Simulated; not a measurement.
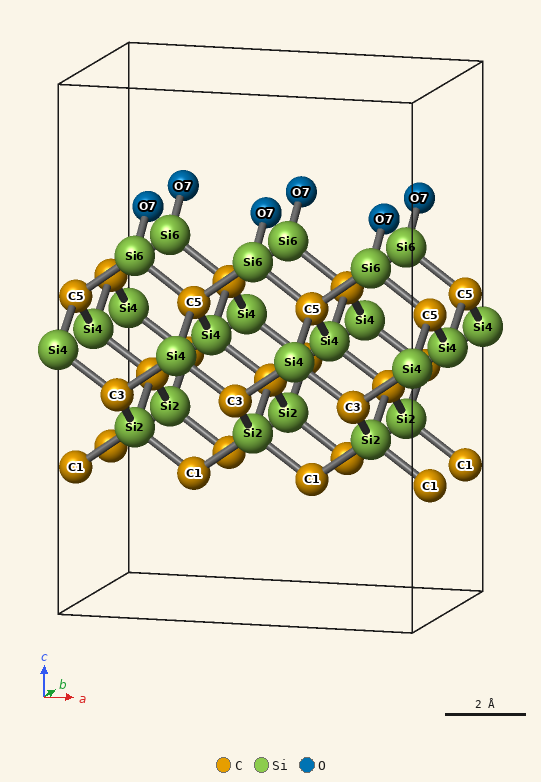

**Figure 1.** The starting structure (ball-and-stick view of the 3 × 2 repeat of the cell, with the vacuum cut short, seen slightly off an axis; atoms are numbered from 1 in the order of the input). An atom can appear more than once, as a periodic image.

**Geometry relaxation, with input and output: Si$_{3}$C$_{3}$O (part 1 of 2)**

- system: Si$_{3}$C$_{3}$O (slab, 7 atoms in the cell)
- method: DFT PBE, scalar-relativistic, plane waves, PAW, PAW set soft_1, spin-polarised

The structure derives from an entry of the Crystallography Open Database. The input holds or restrains some coordinates. Forces given for the steps count only the free coordinates. Figures and captions count atoms from 1; the log counts them from 0 in places.

### Input
```yaml
crystal:
  lattice:
    - [3.0967389913, 0.0, 0.0]
    - [0.0, 3.0967389913, 0.0]
    - [0.0, 0.0, 20.9699134687]
  atoms:
    - { symbol: C, position: [0.0, 0.5, 0.1907494757] }
    - { symbol: Si, position: [0.5, 0.5, 0.2429605911] }
    - { symbol: C, position: [0.5, 0.0, 0.2951717064] }
    - { symbol: Si, position: [0.0, 0.0, 0.3461922361] }
    - { symbol: C, position: [0.0, 0.5, 0.398672447] }
    - { symbol: Si, position: [0.5, 0.5, 0.4515952573] }
    - { symbol: O, position: [0.5, 0.875, 0.5022026634], spin: 2.0 }
basis:
  ecutwfc: 420
kpoints:
  mp_grid: { grid: [9, 9, 1] }
hamiltonian:
  xc: pbe
  pseudopotentials: { kind: paw, paw: { folder: soft_1 } }
scf:
  occupations: { method: gaussian, width: 0.05 }
output:
  forces: true
  eigenvalues: true
  populations: true
magnetization:
  spin_polarized: true
relax:
  adjacent_minimum: "off"
  f_tol: 0.025
  max_steps: 16
  constraints: [{ sites: [0, 1, 2, 3, 4, 5] }, { sites: [6], fix: xy }]
efield:
  axis: 3
  dipole_correction: true
  ramp_width: 0.04
```

Command:
```bash
dft run input.yaml --threads 1 --pin off --max-ram 3072MiB --backend cpu --events-out ev --progress --plain --runs-dir out
```

### Log
```
Engine: dft, aarch64-unknown-linux-gnu
Pseudopotentials: kind: paw
Pseudopotential: C, paw, valence charge 4, recommended cutoff 420 eV (normal), [file]
Pseudopotential: Si, paw, valence charge 4, recommended cutoff 420 eV (normal), [file]
Pseudopotential: O, paw, valence charge 6, recommended cutoff 420 eV (normal), [file]
Functional definition: PBE
  parameter kappa = 0.804
  parameter beta = 0.06672455060314922
  exchange = pbe_x(kappa = kappa, mu = beta*pi^2/3)
  correlation = pbe_c(beta = beta)
Crystal: 7 atoms, lattice volume = 201.097 Å³
Basis set: ecut = 420 eV, 3975 PW (Γ), exchange–correlation on 48×48×288 points (8 copies of the dense FFT grid, shifted against one another)
Bands: 23, of which v1, the nominal top of the filled ones, is band 15 counted from 1 (14 counted from 0)
Symmetry: 2 space group operations
k-points: 25 of 81 (time reversal used)
Non-local potential: C, projectors of the file, l = 0: 2, l = 1: 2, l = 2: 1
Non-local potential: Si, projectors of the file, l = 0: 2, l = 1: 2, l = 2: 1
Non-local potential: O, projectors of the file, l = 0: 2, l = 1: 2, l = 2: 1
PAW form: soft (Blöchl's): semilocal exchange-correlation on the pseudo side does not see the compensation charge
PAW one-centre angular grid: C, 110 points (default); XC on 64 Gauss nodes
PAW one-centre angular grid: Si, 110 points (default); XC on 64 Gauss nodes
PAW one-centre angular grid: O, 110 points (default); XC on 64 Gauss nodes
Initial density: superposition of atomic densities (neutral atoms: chi_scale 0, normalization atom)
Starting moments: Σ|m| = 2 μB on 1 of 7 sites
Initial wavefunctions: pseudopotential atomic-orbital guess
Functional: x = pbe(κ = 0.804, μ = 0.2195149727645171), c = pbe(β = 0.06672455060314922)
SCF iter   1: F=—  HF=-3228.448003 eV  |F-HF|=—  |Δ(HF+E_count)|=         —  Δρ=7.19e-2 (↑4.19e-2 ↓7.19e-2)  dr2=1.84e1  dr2_m=2.72e0  M=0.015 μB ∫|m|=0.457 μB  β_m=0.30  ethr=3.10e-3  p=-0.000 e·Å  D=-2.08e-7 V/Å  ΔV_dip=0.00 eV  dr2_dipole=1.18e-1  V_vac-E_F(+/−)=8.88/8.88 eV  ⟨swp⟩=9.7  Hψ=8586  notcnv=0  defer=11
efield: sawtooth ramp at fractional position 0.8265 (placed from the atoms, in the widest stretch of the axis that holds none; the zero of the levels goes with the place), width 0.0400; the density the first Hamiltonian is built on has a dipole p = -0.000 e·Å; the dipole correction subtracts the counter field D = -2.08e-7 V/Å, which shifts the + side's vacuum level by +0.00 eV against the − side's; the planar-averaged density in the ramp window peaks in size at 6.3e-7 e/Å³
preconditioner: auto → LDOS  [metal: Δε(μ)=0.037 eV  Ē_g=12.027 eV  σ=0.050 eV  W_gap=0.40  n_scr=12 (ndim 8)  ℏωp=14.1 eV  f_vac=0.541  D(μ)=5.68/eV (n_scr^D=42)]
spin=Collinear: LDOS preconditioning applied to the charge; magnetization (m = ρ↑ − ρ↓) channel mixes plain (no charge-response kernel on spin).
SCF iter   2: F=—  HF=-3225.096203 eV  |F-HF|=—  |Δ(HF+E_count)|=    3.35e0  Δρ=3.63e-2 (↑3.51e-2 ↓3.63e-2)  dr2=4.90e0  dr2_m=1.39e0  M=0.054 μB ∫|m|=0.459 μB  β_m=0.30  ethr=3.10e-3  p=0.013 e·Å  D=1.17e-2 V/Å  ΔV_dip=-0.25 eV  dr2_dipole=5.25e-2  V_vac-E_F(+/−)=8.45/8.70 eV  ⟨swp⟩=3.5  Hψ=3142  notcnv=0  defer=143  κ⁻¹=1.0e0(r=1)
SCF iter   3: F=—  HF=-3224.449238 eV  |F-HF|=—  |Δ(HF+E_count)|=   6.47e-1  Δρ=2.68e-2 (↑2.68e-2 ↓2.15e-2)  dr2=1.78e0  dr2_m=7.68e-1  M=0.095 μB ∫|m|=0.421 μB  β_m=0.30  ethr=3.10e-3  p=0.018 e·Å  D=1.65e-2 V/Å  ΔV_dip=-0.35 eV  dr2_dipole=3.14e-2  V_vac-E_F(+/−)=8.12/8.47 eV  ⟨swp⟩=3.0  Hψ=2303  notcnv=0  defer=148  κ⁻¹=4.5e-2(r=2)
SCF iter   4: F=—  HF=-3224.280118 eV  |F-HF|=—  |Δ(HF+E_count)|=   1.69e-1  Δρ=1.72e-2 (↑1.57e-2 ↓1.72e-2)  dr2=5.48e-1  dr2_m=4.37e-1  M=0.096 μB ∫|m|=0.351 μB  β_m=0.30  ethr=3.10e-3  p=0.021 e·Å  D=1.93e-2 V/Å  ΔV_dip=-0.40 eV  dr2_dipole=4.55e-2  V_vac-E_F(+/−)=7.74/8.14 eV  ⟨swp⟩=2.4  Hψ=2113  notcnv=0  defer=153  κ⁻¹=2.4e-3(r=3)
SCF iter   5: F=—  HF=-3224.293773 eV  |F-HF|=—  |Δ(HF+E_count)|=   1.37e-2  Δρ=1.28e-2 (↑1.28e-2 ↓1.15e-2)  dr2=1.96e-1  dr2_m=2.50e-1  M=0.104 μB ∫|m|=0.312 μB  β_m=0.30  ethr=1.83e-3  p=0.001 e·Å  D=5.01e-4 V/Å  ΔV_dip=-0.01 eV  dr2_dipole=2.09e-2  V_vac-E_F(+/−)=7.83/7.84 eV  ⟨swp⟩=2.6  Hψ=1801  notcnv=0  defer=152  κ⁻¹=1.1e-3(r=4)
SCF iter   6: F=—  HF=-3224.323047 eV  |F-HF|=—  |Δ(HF+E_count)|=   2.93e-2  Δρ=9.92e-3 (↑8.75e-3 ↓9.92e-3)  dr2=8.24e-2  dr2_m=1.48e-1  M=0.112 μB ∫|m|=0.280 μB  β_m=0.30  ethr=6.54e-4  p=-0.010 e·Å  D=-9.09e-3 V/Å  ΔV_dip=0.19 eV  dr2_dipole=1.74e-2  V_vac-E_F(+/−)=7.81/7.62 eV  ⟨swp⟩=2.5  Hψ=1770  notcnv=0  defer=151  κ⁻¹=9.5e-4(r=5)
SCF iter   7: F=—  HF=-3224.342316 eV  |F-HF|=—  |Δ(HF+E_count)|=   1.93e-2  Δρ=7.30e-3 (↑6.54e-3 ↓7.30e-3)  dr2=1.56e-2  dr2_m=8.72e-2  M=0.124 μB ∫|m|=0.260 μB  β_m=0.49  ethr=2.75e-4  p=-0.027 e·Å  D=-2.39e-2 V/Å  ΔV_dip=0.50 eV  dr2_dipole=5.73e-3  V_vac-E_F(+/−)=7.85/7.35 eV  ⟨swp⟩=3.2  Hψ=1934  notcnv=0  defer=150
Mixer restart at iter 7: flushing history
spin-set hold released at iteration 7 (site moments contracting): the magnetisation degrees of freedom join the quasi-Newton model from the next iteration; the mixer history was flushed
SCF iter   8: F=—  HF=-3224.365232 eV  |F-HF|=—  |Δ(HF+E_count)|=   2.29e-2  Δρ=4.43e-3 (↑4.16e-3 ↓4.43e-3)  dr2=8.76e-3  dr2_m=3.34e-2  M=0.160 μB ∫|m|=0.262 μB  β_m=0.55  ethr=5.21e-5  p=-0.030 e·Å  D=-2.73e-2 V/Å  ΔV_dip=0.57 eV  dr2_dipole=3.18e-3  V_vac-E_F(+/−)=7.93/7.35 eV  ⟨swp⟩=2.2  Hψ=1858  notcnv=0  defer=150
density mixer auto → msr1: a metal under ldos (density of states about μ 0.91 of a free-electron gas's, 12 screened modes)
SCF iter   9: F=—  HF=-3224.389656 eV  |F-HF|=—  |Δ(HF+E_count)|=   2.44e-2  Δρ=2.30e-3 (↑2.00e-3 ↓2.30e-3)  dr2=2.55e-3  dr2_m=8.40e-3  M=0.315 μB ∫|m|=0.360 μB  β_m=0.78  ethr=2.92e-5  p=-0.036 e·Å  D=-3.22e-2 V/Å  ΔV_dip=0.68 eV  dr2_dipole=9.83e-4  V_vac-E_F(+/−)=8.00/7.32 eV  ⟨swp⟩=2.4  Hψ=2172  notcnv=0  defer=151
SCF iter  10: F=—  HF=-3224.408108 eV  |F-HF|=—  |Δ(HF+E_count)|=   1.85e-2  Δρ=3.20e-3 (↑2.92e-3 ↓3.20e-3)  dr2=2.04e-3  dr2_m=1.71e-2  M=0.468 μB ∫|m|=0.507 μB  β_m=0.57  ethr=8.50e-6  p=-0.039 e·Å  D=-3.47e-2 V/Å  ΔV_dip=0.73 eV  dr2_dipole=5.38e-4  V_vac-E_F(+/−)=8.00/7.27 eV  ⟨swp⟩=2.7  Hψ=2036  notcnv=0  defer=154
SCF iter  11: F=-3224.479802 eV  HF=-3224.471453 eV  |F-HF|=8.35e-3  |Δ(HF+E_count)|=   6.33e-2  Δρ=3.89e-3 (↑3.25e-3 ↓3.89e-3)  dr2=2.10e-2  dr2_m=1.89e-2  M=0.800 μB ∫|m|=0.810 μB  β_m=0.40  ethr=6.81e-6  p=-0.042 e·Å  D=-3.76e-2 V/Å  ΔV_dip=0.79 eV  dr2_dipole=2.94e-3  V_vac-E_F(+/−)=7.88/7.09 eV  ⟨swp⟩=3.2  Hψ=2667  notcnv=0  defer=154
SCF iter  12: F=-3224.475805 eV  HF=-3224.508524 eV  |F-HF|=3.27e-2  |Δ(HF+E_count)|=   3.71e-2  Δρ=2.76e-3 (↑2.76e-3 ↓1.30e-3)  dr2=3.60e-2  dr2_m=2.81e-3  M=0.889 μB ∫|m|=0.926 μB  β_m=0.67  ethr=6.81e-6  p=-0.049 e·Å  D=-4.40e-2 V/Å  ΔV_dip=0.92 eV  dr2_dipole=9.01e-3  V_vac-E_F(+/−)=7.64/6.72 eV  ⟨swp⟩=3.4  Hψ=3134  notcnv=0  defer=153
SCF iter  13: F=-3224.502024 eV  HF=-3224.501451 eV  |F-HF|=5.73e-4  |Δ(HF+E_count)|=   7.07e-3  Δρ=2.30e-3 (↑2.30e-3 ↓1.73e-3)  dr2=1.14e-2  dr2_m=4.87e-3  M=0.889 μB ∫|m|=0.910 μB  β_m=0.84  ethr=6.81e-6  p=-0.057 e·Å  D=-5.13e-2 V/Å  ΔV_dip=1.08 eV  dr2_dipole=6.05e-4  V_vac-E_F(+/−)=7.89/6.82 eV  ⟨swp⟩=3.2  Hψ=2444  notcnv=0  defer=157
SCF iter  14: F=-3224.478890 eV  HF=-3224.463880 eV  |F-HF|=1.50e-2  |Δ(HF+E_count)|=   3.76e-2  Δρ=3.21e-3 (↑3.21e-3 ↓3.16e-3)  dr2=6.58e-3  dr2_m=1.76e-2  M=0.773 μB ∫|m|=0.785 μB  β_m=0.84  ethr=6.81e-6  p=-0.054 e·Å  D=-4.85e-2 V/Å  ΔV_dip=1.02 eV  dr2_dipole=1.94e-5  V_vac-E_F(+/−)=7.98/6.96 eV  ⟨swp⟩=3.1  Hψ=2693  notcnv=0  defer=161  recentre
SCF iter  15: F=-3224.502839 eV  HF=-3224.506003 eV  |F-HF|=3.16e-3  |Δ(HF+E_count)|=   4.21e-2  Δρ=7.66e-4 (↑7.01e-4 ↓7.66e-4)  dr2=3.92e-3  dr2_m=2.72e-4  M=0.889 μB ∫|m|=0.916 μB  β_m=0.75  ethr=6.81e-6  p=-0.072 e·Å  D=-6.46e-2 V/Å  ΔV_dip=1.36 eV  dr2_dipole=1.59e-4  V_vac-E_F(+/−)=7.92/6.56 eV  ⟨swp⟩=3.3  Hψ=2928  notcnv=0  defer=163
SCF iter  16: F=-3224.505772 eV  HF=-3224.505458 eV  |F-HF|=3.15e-4  |Δ(HF+E_count)|=   5.46e-4  Δρ=4.78e-4 (↑4.78e-4 ↓4.00e-4)  dr2=1.39e-4  dr2_m=3.34e-4  M=0.889 μB ∫|m|=0.914 μB  β_m=0.85  ethr=6.81e-6  p=-0.069 e·Å  D=-6.18e-2 V/Å  ΔV_dip=1.30 eV  dr2_dipole=1.18e-5  V_vac-E_F(+/−)=7.88/6.58 eV  ⟨swp⟩=2.1  Hψ=1925  notcnv=0  defer=157
SCF iter  17: F=-3224.505869 eV  HF=-3224.505864 eV  |F-HF|=5.17e-6  |Δ(HF+E_count)|=   4.06e-4  Δρ=1.18e-4 (↑8.78e-5 ↓1.18e-4)  dr2=2.87e-5  dr2_m=1.42e-5  M=0.889 μB ∫|m|=0.917 μB  β_m=0.82  ethr=4.63e-7  p=-0.072 e·Å  D=-6.46e-2 V/Å  ΔV_dip=1.35 eV  dr2_dipole=5.45e-10  V_vac-E_F(+/−)=7.87/6.51 eV  ⟨swp⟩=3.2  Hψ=2237  notcnv=0  defer=157
SCF iter  18: F=-3224.505884 eV  HF=-3224.505876 eV  |F-HF|=8.25e-6  |Δ(HF+E_count)|=   1.20e-5  Δρ=8.06e-5 (↑6.91e-5 ↓8.06e-5)  dr2=7.76e-6  dr2_m=8.81e-6  M=0.889 μB ∫|m|=0.917 μB  β_m=0.75  ethr=5.21e-8  p=-0.072 e·Å  D=-6.47e-2 V/Å  ΔV_dip=1.36 eV  dr2_dipole=1.70e-8  V_vac-E_F(+/−)=7.86/6.51 eV  ⟨swp⟩=16.4  Hψ=8691  notcnv=0
SCF iter  19: F=-3224.505888 eV  HF=-3224.505888 eV  |F-HF|=2.77e-7  |Δ(HF+E_count)|=   1.26e-5  Δρ=2.52e-5 (↑1.78e-5 ↓2.52e-5)  dr2=2.02e-6  dr2_m=6.45e-7  M=0.889 μB ∫|m|=0.917 μB  β_m=0.69  ethr=2.59e-8  p=-0.072 e·Å  D=-6.47e-2 V/Å  ΔV_dip=1.36 eV  dr2_dipole=2.38e-7  V_vac-E_F(+/−)=7.87/6.51 eV  ⟨swp⟩=8.4  Hψ=5558  notcnv=0
SCF iter  20: F=-3224.505890 eV  HF=-3224.505889 eV  |F-HF|=8.46e-8  |Δ(HF+E_count)|=   9.99e-7  Δρ=1.11e-5 (↑1.11e-5 ↓8.17e-6)  dr2=2.29e-7  dr2_m=1.45e-7  M=0.889 μB ∫|m|=0.917 μB  β_m=0.66  ethr=6.73e-9  p=-0.072 e·Å  D=-6.45e-2 V/Å  ΔV_dip=1.35 eV  dr2_dipole=4.77e-8  V_vac-E_F(+/−)=7.87/6.51 eV  ⟨swp⟩=7.4  Hψ=5126  notcnv=0
SCF iter  21: F=-3224.505890 eV  HF=-3224.505890 eV  |F-HF|=5.15e-8  |Δ(HF+E_count)|=   2.11e-7  Δρ=3.37e-6 (↑2.90e-6 ↓3.37e-6)  dr2=2.63e-8  dr2_m=1.33e-8  M=0.889 μB ∫|m|=0.917 μB  ethr=7.64e-10  p=-0.072 e·Å  D=-6.46e-2 V/Å  ΔV_dip=1.35 eV  dr2_dipole=1.06e-9  V_vac-E_F(+/−)=7.87/6.51 eV  ⟨swp⟩=5.2  Hψ=3549  notcnv=0
at 2 of the mixer's solves, the last at iteration 11, it left a direction of its history that read negative out of its fit and stepped the other way along it
SCF 1 converged in 21 iterations: F = -3224.505890 eV  dr2 = 2.63e-8
  greatest PAW one-centre occupation: 0.870 electrons in one spin orbital (limit 2), on the O atom at site 6 (counted from 0), in its partial waves of l = 0
relax step   1: F+E_penalty+E_count = -3224.50588970 eV  Δ(F+E_penalty+E_count) = +0.000e0 eV  max|allowed force component| = 8.036e-1 eV/Å  Δτ_max = 0.0000 Å  (21 SCF iters, dr2 threshold 1.56e-5 eV, accepted)
Initial density: handed on by an earlier stage of this run
Starting moments: Σ|m| = 2 μB on 1 of 7 sites; this step starts from the density that it was given
Initial wavefunctions: those handed on with the density
iter 1 solved again at ethr=9.80e-6 eV; its pass at ethr=3.10e-3 eV (dr2=2.94e-3 eV) is discarded
SCF iter   1: F=—  HF=-3224.514597 eV  |F-HF|=—  |Δ(HF+E_count)|=         —  Δρ=1.82e-3 (↑1.23e-3 ↓1.82e-3)  dr2=2.92e-3  dr2_m=3.49e-3  M=0.889 μB ∫|m|=0.922 μB  β_m=1.20  ethr=9.80e-6  p=-0.072 e·Å  D=-6.46e-2 V/Å  ΔV_dip=1.35 eV  dr2_dipole=3.56e-5  V_vac-E_F(+/−)=7.87/6.51 eV  ⟨swp⟩=2.1  Hψ=4169  notcnv=0  defer=150
efield: sawtooth ramp at fractional position 0.8265 (handed on by an earlier solve), width 0.0400; the density the first Hamiltonian is built on has a dipole p = -0.072 e·Å; the dipole correction subtracts the counter field D = -6.46e-2 V/Å, which shifts the + side's vacuum level by +1.35 eV against the − side's; the planar-averaged density in the ramp window peaks in size at 7.8e-7 e/Å³
preconditioner: auto → LDOS  [metal: Δε(μ)=0.041 eV  Ē_g=11.587 eV  σ=0.050 eV  W_gap=0.43  n_scr=12 (ndim 8)  ℏωp=14.3 eV  f_vac=0.555  D(μ)=1.08/eV (n_scr^D=6)]
spin=Collinear: LDOS preconditioning applied to the charge; magnetization (m = ρ↑ − ρ↓) channel mixes plain (no charge-response kernel on spin).
SCF iter   2: F=—  HF=-3224.516219 eV  |F-HF|=—  |Δ(HF+E_count)|=   1.62e-3  Δρ=3.74e-4 (↑3.74e-4 ↓3.22e-4)  dr2=5.62e-4  dr2_m=8.94e-6  M=0.889 μB ∫|m|=0.917 μB  β_m=0.31  ethr=9.72e-6  p=-0.069 e·Å  D=-6.16e-2 V/Å  ΔV_dip=1.29 eV  dr2_dipole=7.33e-6  V_vac-E_F(+/−)=7.81/6.51 eV  ⟨swp⟩=2.0  Hψ=1708  notcnv=0  defer=150
density mixer auto → msr1: a metal under ldos (density of states about μ 0.56 of a free-electron gas's, 12 screened modes)
SCF iter   3: F=—  HF=-3224.516041 eV  |F-HF|=—  |Δ(HF+E_count)|=   1.78e-4  Δρ=2.61e-4 (↑2.61e-4 ↓1.95e-4)  dr2=1.22e-4  dr2_m=2.68e-5  M=0.889 μB ∫|m|=0.917 μB  β_m=0.46  ethr=1.87e-6  p=-0.067 e·Å  D=-6.03e-2 V/Å  ΔV_dip=1.26 eV  dr2_dipole=1.79e-8  V_vac-E_F(+/−)=7.78/6.51 eV  ⟨swp⟩=2.0  Hψ=1469  notcnv=0  defer=150
SCF iter   4: F=-3224.516028 eV  HF=-3224.516041 eV  |F-HF|=1.29e-5  |Δ(HF+E_count)|=   7.11e-7  Δρ=6.75e-5 (↑6.75e-5 ↓6.73e-5)  dr2=2.12e-5  dr2_m=2.88e-7  M=0.889 μB ∫|m|=0.917 μB  ethr=1.35e-7  p=-0.067 e·Å  D=-6.02e-2 V/Å  ΔV_dip=1.26 eV  dr2_dipole=9.06e-7  V_vac-E_F(+/−)=7.78/6.51 eV  ⟨swp⟩=11.1  Hψ=7165  notcnv=0
SCF 2 converged in 4 iterations: F = -3224.516028 eV  dr2 = 2.12e-5
relax step   2: F+E_penalty+E_count = -3224.51602773 eV  Δ(F+E_penalty+E_count) = -1.014e-2 eV  max|allowed force component| = 4.250e-1 eV/Å  Δτ_max = 0.0165 Å  (4 SCF iters, dr2 threshold 4.04e-5 eV, accepted)
```

Cost: a run of the PBE relaxation behind this (7 atoms in its input) took 2 min of wall time on one thread of Arm Neoverse V2, with a peak memory of 0.51 GiB. The host was shared with other jobs. The program was a development build.
